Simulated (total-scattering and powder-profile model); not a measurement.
# Small-angle scattering by a nanoparticle of Co₂Ge₃Se₃

A sphere 1.6 nm across, with 121 atoms, was cut from crystalline Co₂Ge₃Se₃, and its scattering of X-rays was summed over all pairs of atoms. It lies in vacuum.

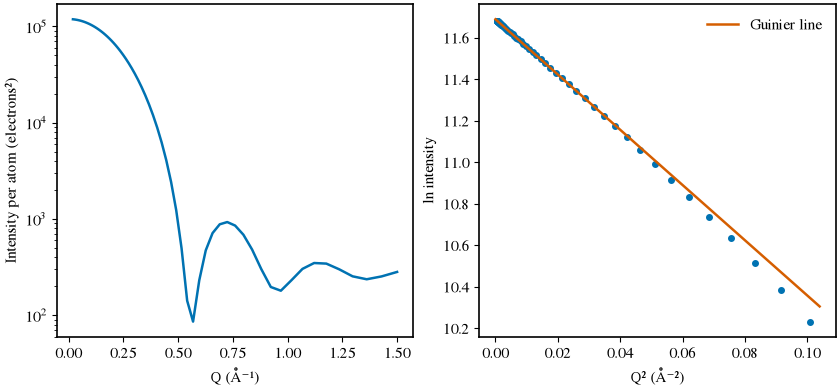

At small Q the intensity follows exp(−Q²R_g²/3). The slope of ln I against Q² is −13.3 Å², so R_g = √(3 × 13.3) = 6.3 Å; the atoms' positions give 6.2 Å. For a smooth sphere R_g = √(3/5) R, 6.2 Å for the radius of 8 Å. The first minimum, at 0.56 Å⁻¹, tells the size too: a sphere has it where QR = 4.49, so R = 8.0 Å.

Values given without a source come from calculations.
